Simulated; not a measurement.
Here is a crystal structure:

```yaml
crystal:
  lattice:
    - [5.43866, 0.00000, 0.00000]
    - [0.00000, 6.13383, 0.00000]
    - [-1.97973, 0.00000, 5.06554]
  atoms:
    - { symbol: Na, position: [0.00000, 0.00000, 0.00000] }
    - { symbol: Na, position: [0.50000, 0.50000, 0.50000] }
    - { symbol: Cu, position: [0.50000, 0.75000, 0.00000] }
    - { symbol: Tl, position: [0.00000, 0.25000, 0.50000] }
    - { symbol: Cu, position: [0.50000, 0.25000, 0.00000] }
    - { symbol: Tl, position: [0.00000, 0.75000, 0.50000] }
    - { symbol: Cu, position: [0.50000, 0.00000, 0.50000] }
    - { symbol: Tl, position: [0.00000, 0.50000, 0.00000] }
```

Characterise the structure given above.

The formula is Na₂Tl₃Cu₃. The symmetry is that of P2/m (No. 10), on a primitive monoclinic lattice. It has 8 atoms to the cell (2 Na, 3 Tl, 3 Cu). Around each Na lie six Cu and six Tl in a cuboctahedral arrangement (3.07 to 3.12 Å to Cu, 3.07 to 3.12 Å to Tl). The coordination shell of Cu holds four Na, four Cu and four Tl in a cuboctahedral arrangement (3.07 to 3.12 Å to Na, 3.07 to 3.12 Å to Cu, 3.07 to 3.12 Å to Tl). Tl is linked to four Na, four Cu and four Tl in a cuboctahedral arrangement (3.07 to 3.12 Å to Na, 3.07 to 3.12 Å to Cu, 3.07 to 3.12 Å to Tl). The bonds build a three-dimensional framework.

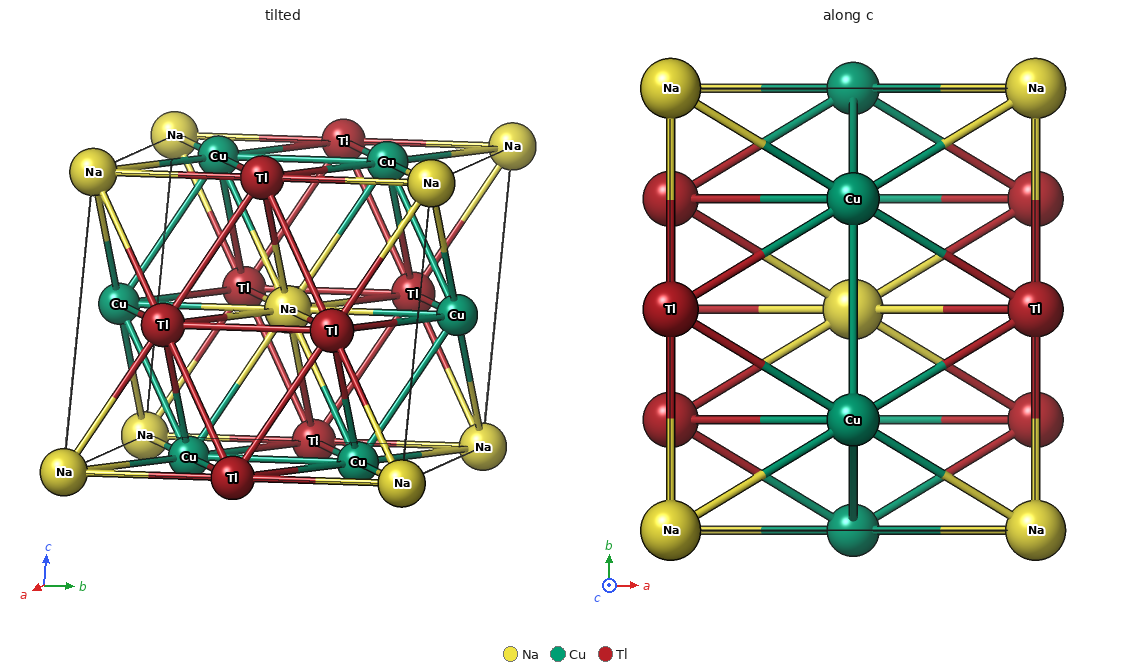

Shown here is a ball-and-stick view of the crystal, taken slightly off an axis and along the c axis. The conventional unit cell is drawn as a box.

The cell started as a structure listed in the Materials Project, with elements exchanged, so it need not be a known form of the compound. Earlier steps of the study may have refined or changed the cell and positions. It was set up as input for a calculation with the program.

Run time: the PBE cell relaxation behind this (8 atoms in its input) was stopped at its time limit after 3.9 min of wall time on one thread of Arm Neoverse V1, with a peak memory of 1.2 GiB. Command: `dft run input.yaml --threads 1 --pin off --max-ram 2560MiB --backend cpu --events-out ev --progress --plain --runs-dir out`. The host was shared, and the program was a development build.
